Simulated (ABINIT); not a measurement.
**CdF2: effective mass calculation (part 1 of 2)**

The run: effective mass calculation of CdF2 (3 atoms in the cell). Method and program: Kohn-Sham DFT of a periodic cell, LDA, PseudoDojo NC SR LDA v0.4.1 standard, no spin polarisation (ABINIT 10.8.3).

The structure derives from an entry of the Crystallography Open Database.

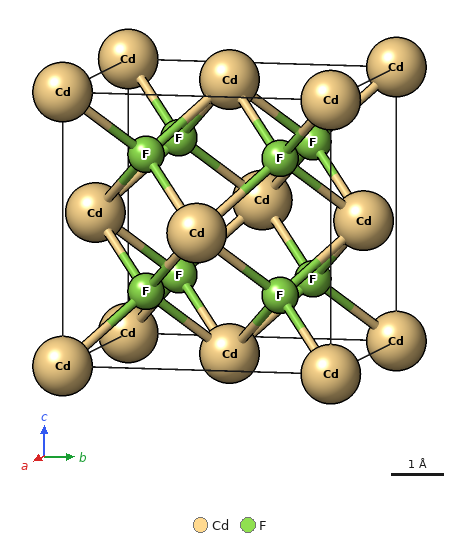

The structure as given in the input (ball-and-stick view of the cell 4 times as large as that of the calculation, set on its symmetry axes, seen slightly off an axis). An atom can appear more than once, as a periodic image.

### Input
```
ndtset 3

pp_dirpath "./"
pseudos "Cd.upf, F.upf"

acell 7.1996511916 7.1996511916 7.1996511916
rprim
     0.0000000000     0.7071067812     0.7071067812
     0.7071067812     0.0000000000     0.7071067812
     0.7071067812     0.7071067812     0.0000000000
ntypat 2
znucl 48 9
natom 3
typat 1 2 2
xred
            0.0            0.0            0.0
            3/4            3/4            3/4
            1/4            1/4            1/4

ecut 46.0

ixc 7

occopt 1

nstep 80
diemac 6.0

iomode 3
prteig 0
prtebands 0

kptopt1 1
ngkpt1 6 6 6
nshiftk1 1
shiftk1 0.0 0.0 0.0
nband1 17
tolvrs1 1.0e-14
prtden1 1
prtwf1 0

kptopt2 0
nkpt2 2
kpt2
  -0.2857142900 0.4285714300 0.1428571400
  0.0 0.0 0.0
istwfk2 2*1
nband2 22
getden2 1
kptopt3 0
nkpt3 2
kpt3
  -0.2857142900 0.4285714300 0.1428571400
  0.0 0.0 0.0
istwfk3 2*1
nband3 22
getden3 1

iscf2 -2
nbdbuf2 2
tolwfr2 1.0e-20
nstep2 200

iscf3 -3
getwfk3 2
rfelfd3 2
rfdir3 1 1 1
nqpt3 1
qpt3 0.0 0.0 0.0
tolwfr3 1.0e-20
nbdbuf3 2
nstep3 200
efmas3 1
efmas_bands3 17 17 18 18
efmas_calc_dirs3 1
efmas_n_dirs3 5
efmas_dirs3
  1 0 0
  0 1 0
  0 0 1
  1 1 0
  1 1 1
efmas_ntheta3 60
prtwf3 0
prtden3 0
prtpot3 0
```

Launch command:
```bash
abinit run.abi > log 2>&1
```

### Output
```
.Version 10.8.3 of ABINIT
 DATASET    1 : space group Fm -3 m (#225); Bravais cF (face-center cubic)
================================================================================
 Values of the parameters that define the memory need for DATASET  1.
     intxc =       0    ionmov =       0      iscf =       7    lmnmax =       6
     lnmax =       6     mgfft =      45  mpssoang =       3    mqgrid =    3001
     natom =       3  nloc_mem =       1    nspden =       1   nspinor =       1
    nsppol =       1      nsym =      48    n1xccc =    2501    ntypat =       2
    occopt =       1   xclevel =       1
       mpw =        3949          nfft =       91125          nkpt =          16
================================================================================
================================================================================

 DATASET    2 : space group Fm -3 m (#225); Bravais cF (face-center cubic)
================================================================================
 Values of the parameters that define the memory need for DATASET  2.
     intxc =       0    ionmov =       0      iscf =      -2    lmnmax =       6
     lnmax =       6     mgfft =      45  mpssoang =       3    mqgrid =    3001
     natom =       3  nloc_mem =       1    nspden =       1   nspinor =       1
    nsppol =       1      nsym =      48    n1xccc =    2501    ntypat =       2
    occopt =       1   xclevel =       1
       mpw =        3942          nfft =       91125          nkpt =           2
================================================================================
================================================================================

 DATASET    3 : space group Fm -3 m (#225); Bravais cF (face-center cubic)
================================================================================
 Values of the parameters that define the memory need for DATASET  3 (RF).
     intxc =       0      iscf =      -3    lmnmax =      18     lnmax =       6
     mgfft =      45  mpssoang =       3    mqgrid =    3001     natom =       3
  nloc_mem =       1    nspden =       1   nspinor =       1    nsppol =       1
      nsym =      48    n1xccc =    2501    ntypat =       2    occopt =       1
   xclevel =       1
      nfft =       91125          nkpt =           2
================================================================================
================================================================================

--------------------------------------------------------------------------------
------------- Echo of variables that govern the present computation ------------
--------------------------------------------------------------------------------
 -outvars: echo values of preprocessed input variables --------
            acell      7.1996511916E+00  7.1996511916E+00  7.1996511916E+00 Bohr
              amu      1.12411000E+02  1.89984032E+01
           diemac      6.00000000E+00
             ecut      4.60000000E+01 Hartree
           getden1          0
           getden2          1
           getden3          1
           getwfk1          0
           getwfk2          0
           getwfk3          2
             iscf1          7
             iscf2         -2
             iscf3         -3
              ixc           7
           jdtset        1    2    3
           kptopt1          1
           kptopt2          0
           kptopt3          0
         kptrlatt        6    0    0      0    6    0      0    0    6
          kptrlen1     4.31979072E+01
          kptrlen2     3.00000000E+01
          kptrlen3     3.00000000E+01
            natom           3
            nband1         17
            nband2         22
            nband3         22
           nbdbuf1          0
           nbdbuf2          2
           nbdbuf3          2
           ndtset           3
            ngfft          45      45      45
             nkpt1         16
             nkpt2          2
             nkpt3          2
             nqpt1          0
             nqpt2          0
             nqpt3          1
            nstep1         80
            nstep2        200
            nstep3        200
             nsym          48
           ntypat           2
        optdriver1          0
        optdriver2          0
        optdriver3          1
           prtden1          1
           prtden2          1
           prtden3          0
        prtebands           0
           prteig           0
            prtwf1          0
            prtwf2          1
            prtwf3          0
           rfelfd1          0
           rfelfd2          0
           rfelfd3          2
            rprim      0.0000000000E+00  7.0710678120E-01  7.0710678120E-01
                       7.0710678120E-01  0.0000000000E+00  7.0710678120E-01
                       7.0710678120E-01  7.0710678120E-01  0.0000000000E+00
           shiftk1     0.00000000E+00  0.00000000E+00  0.00000000E+00
           shiftk2     5.00000000E-01  5.00000000E-01  5.00000000E-01
           shiftk3     5.00000000E-01  5.00000000E-01  5.00000000E-01
          spgroup         225
           tolvrs1     1.00000000E-14
           tolvrs2     0.00000000E+00
           tolvrs3     0.00000000E+00
           tolwfr1     0.00000000E+00
           tolwfr2     1.00000000E-20
           tolwfr3     1.00000000E-20
            typat      1  2  2
           useylm1          0
           useylm2          0
           useylm3          1
           xangst      0.0000000000E+00  0.0000000000E+00  0.0000000000E+00
                       4.0409999973E+00  4.0409999973E+00  4.0409999973E+00
                       1.3469999991E+00  1.3469999991E+00  1.3469999991E+00
            xcart      0.0000000000E+00  0.0000000000E+00  0.0000000000E+00
                       7.6363832698E+00  7.6363832698E+00  7.6363832698E+00
                       2.5454610899E+00  2.5454610899E+00  2.5454610899E+00
             xred      0.0000000000E+00  0.0000000000E+00  0.0000000000E+00
                       7.5000000000E-01  7.5000000000E-01  7.5000000000E-01
                       2.5000000000E-01  2.5000000000E-01  2.5000000000E-01
            znucl       48.00000    9.00000

================================================================================

 chkinp: Checking input parameters for consistency, jdtset=   1.

 chkinp: Checking input parameters for consistency, jdtset=   2.

 chkinp: Checking input parameters for consistency, jdtset=   3.

================================================================================
== DATASET  1 ==================================================================

--- !DatasetInfo
iteration_state: {dtset: 1, }
dimensions: {natom: 3, nkpt: 16, mband: 17, nsppol: 1, nspinor: 1, nspden: 1, mpw: 3949, }
cutoff_energies: {ecut:  46.0, pawecutdg:  -1.0, }
electrons: {nelect:   3.40000000E+01, charge:   0.00000000E+00, occopt:   1.00000000E+00, tsmear:   1.00000000E-02, }
meta: {optdriver: 0, ionmov: 0, optcell: 0, iscf: 7, paral_kgb: 0, }
...

 Exchange-correlation functional for the present dataset will be:
  LDA: Perdew-Wang 92 LSD fit to Ceperley-Alder data - ixc=7
  J.P.Perdew and Y.Wang, PRB 45, 13244 (1992)

 Real(R)+Recip(G) space primitive vectors, cartesian coordinates (Bohr,Bohr^-1):
 R(1)=  0.0000000  5.0909222  5.0909222  G(1)= -0.0982140  0.0982140  0.0982140
 R(2)=  5.0909222  0.0000000  5.0909222  G(2)=  0.0982140 -0.0982140  0.0982140
 R(3)=  5.0909222  5.0909222  0.0000000  G(3)=  0.0982140  0.0982140 -0.0982140
 Unit cell volume ucvol=  2.6388784E+02 bohr^3
 Angles (23,13,12)=  6.00000000E+01  6.00000000E+01  6.00000000E+01 degrees

 getcut: wavevector=  0.0000  0.0000  0.0000  ngfft=  45  45  45
         ecut(hartree)=     46.000   => boxcut(ratio)=   2.00169

--- Pseudopotential description ------------------------------------------------
- pspini: atom type   1  psp file is ./Cd.upf
  48.00000  20.00000  180309                  znucl, zion, pspdat
12 -1012 2 -1 1336                            pspcod,pspxc,lmax,lloc,mmax
     nproj     2     2     2

- pspini: atom type   2  psp file is ./F.upf
   9.00000   7.00000  201202                  znucl, zion, pspdat
12 -1012 2 -1 824                             pspcod,pspxc,lmax,lloc,mmax
     nproj     2     2     1

   1.13091446E+03                                ecore*ucvol(ha*bohr**3)
--------------------------------------------------------------------------------

================================================================================

--- !BeginCycle
iteration_state: {dtset: 1, }
solver: {iscf: 7, nstep: 80, nline: 4, wfoptalg: 0, }
tolerances: {tolvrs: 1.00E-14, }
...

     iter   Etot(hartree)      deltaE(h)  residm     vres2
 ETOT  1  -218.89527366022    -2.189E+02 5.351E+00 1.183E+04
 ETOT  2  -221.26828508722    -2.373E+00 2.062E+00 2.277E+04
 ETOT  3  -223.81598144924    -2.548E+00 1.946E+00 3.243E+03
 ETOT  4  -224.16533598886    -3.494E-01 3.421E-01 1.797E+03
 ETOT  5  -224.41069385027    -2.454E-01 7.497E-01 5.422E+02
 ETOT  6  -224.47311556727    -6.242E-02 1.551E-01 2.702E+02
 ETOT  7  -224.49848615118    -2.537E-02 4.741E-03 8.156E+01
 ETOT  8  -224.49895612028    -4.700E-04 1.482E-04 6.727E+01
 ETOT  9  -224.50590865357    -6.953E-03 1.420E-04 1.079E+01
 ETOT 10  -224.50722769024    -1.319E-03 8.566E-05 6.284E-03
 ETOT 11  -224.50723199086    -4.301E-06 2.353E-06 4.835E-03
 ETOT 12  -224.50723285469    -8.638E-07 1.071E-06 5.429E-04
 ETOT 13  -224.50723294108    -8.638E-08 1.774E-07 2.488E-06
 ETOT 14  -224.50723294310    -2.020E-09 7.355E-08 1.104E-05
 ETOT 15  -224.50723294504    -1.946E-09 1.159E-08 8.416E-07
 ETOT 16  -224.50723294527    -2.327E-10 5.115E-09 1.546E-08
 ETOT 17  -224.50723294529    -1.350E-11 7.518E-10 7.148E-09
 ETOT 18  -224.50723294527     1.509E-11 3.281E-10 1.405E-09
 ETOT 19  -224.50723294529    -2.032E-11 4.741E-11 1.937E-10
 ETOT 20  -224.50723294529     8.242E-13 2.188E-11 4.652E-11
 ETOT 21  -224.50723294529     5.400E-13 2.805E-12 1.472E-12
 ETOT 22  -224.50723294528     1.140E-11 1.337E-12 9.546E-14
 ETOT 23  -224.50723294529    -8.043E-12 1.734E-13 5.593E-14
 ETOT 24  -224.50723294529    -5.969E-12 8.997E-14 4.303E-17

 At SCF step   24       vres2   =  4.30E-17 < tolvrs=  1.00E-14 =>converged.

 Cartesian components of stress tensor (hartree/bohr^3)
  sigma(1 1)=  2.18505043E-04  sigma(3 2)=  0.00000000E+00
  sigma(2 2)=  2.18505043E-04  sigma(3 1)=  0.00000000E+00
  sigma(3 3)=  2.18505043E-04  sigma(2 1)=  0.00000000E+00

--- !ResultsGS
iteration_state: {dtset: 1, }
comment   : Summary of ground state results
lattice_vectors:
- [  0.0000000,   5.0909222,   5.0909222, ]
- [  5.0909222,   0.0000000,   5.0909222, ]
- [  5.0909222,   5.0909222,   0.0000000, ]
lattice_lengths: [   7.19965,    7.19965,    7.19965, ]
lattice_angles: [ 60.000,  60.000,  60.000, ] # degrees, (23, 13, 12)
lattice_volume:   2.6388784E+02
convergence: {deltae: -5.969E-12, res2:  4.303E-17, residm:  8.997E-14, diffor: null, }
etotal    :  -2.24507233E+02
entropy   :   0.00000000E+00
fermie    :   9.73126455E-02
cartesian_stress_tensor: # hartree/bohr^3
- [  2.18505043E-04,   0.00000000E+00,   0.00000000E+00, ]
- [  0.00000000E+00,   2.18505043E-04,   0.00000000E+00, ]
- [  0.00000000E+00,   0.00000000E+00,   2.18505043E-04, ]
pressure_GPa:  -6.4286E+00
xred      :
- [  0.0000E+00,   0.0000E+00,   0.0000E+00, Cd]
- [  7.5000E-01,   7.5000E-01,   7.5000E-01,  F]
- [  2.5000E-01,   2.5000E-01,   2.5000E-01,  F]
cartesian_forces: # hartree/bohr
- [  2.95413114E-48,   6.88686321E-32,  -2.95413114E-48, ]
- [ -5.90826228E-48,  -1.37737264E-31,   5.90826228E-48, ]
- [  2.95413114E-48,   6.88686321E-32,  -2.95413114E-48, ]
force_length_stats: {min:   6.88686321E-32, max:   1.37737264E-31, mean:   9.18248428E-32, }
...

 Integrated electronic density in atomic spheres:
 ------------------------------------------------
 Atom  Sphere_radius  Integrated_density
    1        2.00000         17.11587326
    2        2.00000          6.99717963
    3        2.00000          6.99717963
================================================================================

 ----iterations are completed or convergence reached----

 Mean square residual over all n,k,spin=   40.294E-17; max=  89.966E-15
 reduced coordinates (array xred) for    3 atoms
       0.000000000000      0.000000000000      0.000000000000
       0.750000000000      0.750000000000      0.750000000000
       0.250000000000      0.250000000000      0.250000000000
 rms dE/dt=  4.9583E-31; max dE/dt=  1.0518E-30; dE/dt below (all hartree)
    1       0.000000000000      0.000000000000      0.000000000000
    2       0.000000000000      0.000000000000      0.000000000000
    3       0.000000000000      0.000000000000      0.000000000000

 cartesian coordinates (angstrom) at end:
    1      0.00000000000000     0.00000000000000     0.00000000000000
    2      4.04099999734839     4.04099999734839     4.04099999734839
    3      1.34699999911613     1.34699999911613     1.34699999911613

 cartesian forces (hartree/bohr) at end:
    1      0.00000000000000     0.00000000000000    -0.00000000000000
    2     -0.00000000000000    -0.00000000000000     0.00000000000000
    3      0.00000000000000     0.00000000000000    -0.00000000000000
 frms,max,avg= 5.6231003E-32 1.3773726E-31   0.000E+00  0.000E+00  0.000E+00 h/b

 cartesian forces (eV/Angstrom) at end:
    1      0.00000000000000     0.00000000000000    -0.00000000000000
    2     -0.00000000000000    -0.00000000000000     0.00000000000000
    3      0.00000000000000     0.00000000000000    -0.00000000000000
 frms,max,avg= 2.8915144E-30 7.0827349E-30   0.000E+00  0.000E+00  0.000E+00 e/A
 length scales=  7.199651191600  7.199651191600  7.199651191600 bohr
              =  3.809891334461  3.809891334461  3.809891334461 angstroms
 Fermi (or HOMO) energy (hartree) =   0.09731   Average Vxc (hartree)=  -0.41889
 Eigenvalues (hartree) for nkpt=  16  k points:
 kpt#   1, nband= 17, wtk=  0.00463, kpt=  0.0000  0.0000  0.0000 (reduced coord)
  -3.50818   -2.08164   -2.08164   -2.08164   -0.65182   -0.60866   -0.10784   -0.10784
  -0.10784   -0.06071   -0.06071    0.06082    0.06082    0.06082    0.08075    0.08075
   0.08075
 prteigrs : prtvol=0 or 1, do not print more k-points.

--- !EnergyTerms
iteration_state     : {dtset: 1, }
comment             : Components of total free energy in Hartree
kinetic             :  9.38521475201322E+01
hartree             :  6.55681175905948E+01
xc                  : -3.48787513724784E+01
Ewald energy        : -1.39421659698218E+02
psp_core            :  4.28558768562920E+00
local_psp           : -2.12242344969937E+02
non_local_psp       : -1.67032970101807E+00
total_energy        : -2.24507232945295E+02
total_energy_eV     : -6.10915303069085E+03
band_energy         : -2.22531071538808E+01
...

 Cartesian components of stress tensor (hartree/bohr^3)
  sigma(1 1)=  2.18505043E-04  sigma(3 2)=  0.00000000E+00
  sigma(2 2)=  2.18505043E-04  sigma(3 1)=  0.00000000E+00
  sigma(3 3)=  2.18505043E-04  sigma(2 1)=  0.00000000E+00

-Cartesian components of stress tensor (GPa)         [Pressure= -6.4286E+00 GPa]
- sigma(1 1)=  6.42864032E+00  sigma(3 2)=  0.00000000E+00
- sigma(2 2)=  6.42864032E+00  sigma(3 1)=  0.00000000E+00
- sigma(3 3)=  6.42864032E+00  sigma(2 1)=  0.00000000E+00
```

Time and hardware: a run of the ABINIT calculation behind this (3 atoms in its input) took 99 s (wall time) on one thread of Arm Neoverse V1. The host was shared with other jobs, which can slow a run.
